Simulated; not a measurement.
# Magnetic order in a calculation of KCoF₃

KCoF₃, cubic, space group Pm3̄m (No. 221). Collinear spins, PBE+U. Red arrows stand for moments up, blue ones for moments down; the arrows' direction in space is only a way to draw them. Other atoms are drawn small. Thin lines mark a cell that repeats in the calculation.

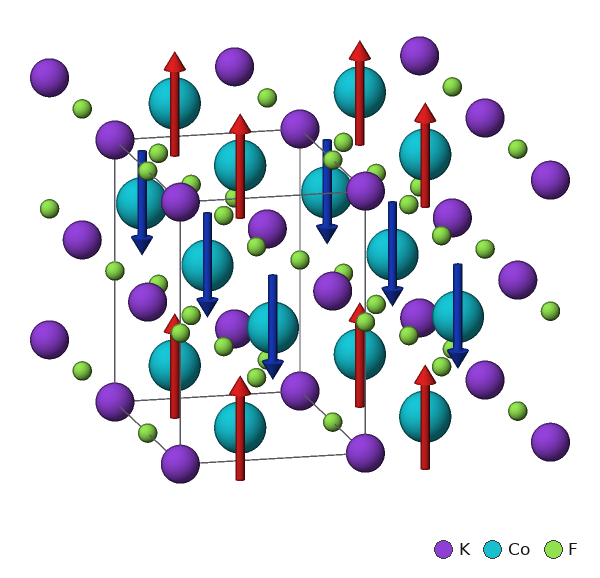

The Co atoms carry 2.59 μB each, as the program attributes them to the atoms. Counted once each, as many moments point up as down, so the order is antiferromagnetic; the picture shows some atoms more than once. Seen from any one Co atom, of the 6 Co at 4.07 Å, 2 are parallel and 4 antiparallel; of the 12 Co at 5.76 Å, 4 are parallel and 8 antiparallel. One run doesn't tell whether another order has a lower energy.

Run time: 9.7 s on 4 threads of AMD EPYC 9R14 (Zen 4), shared host (SCF, PBE+U, spin-polarised, KCoF3, 10 atoms, k-mesh 6×3×6, cutoff 420 eV).
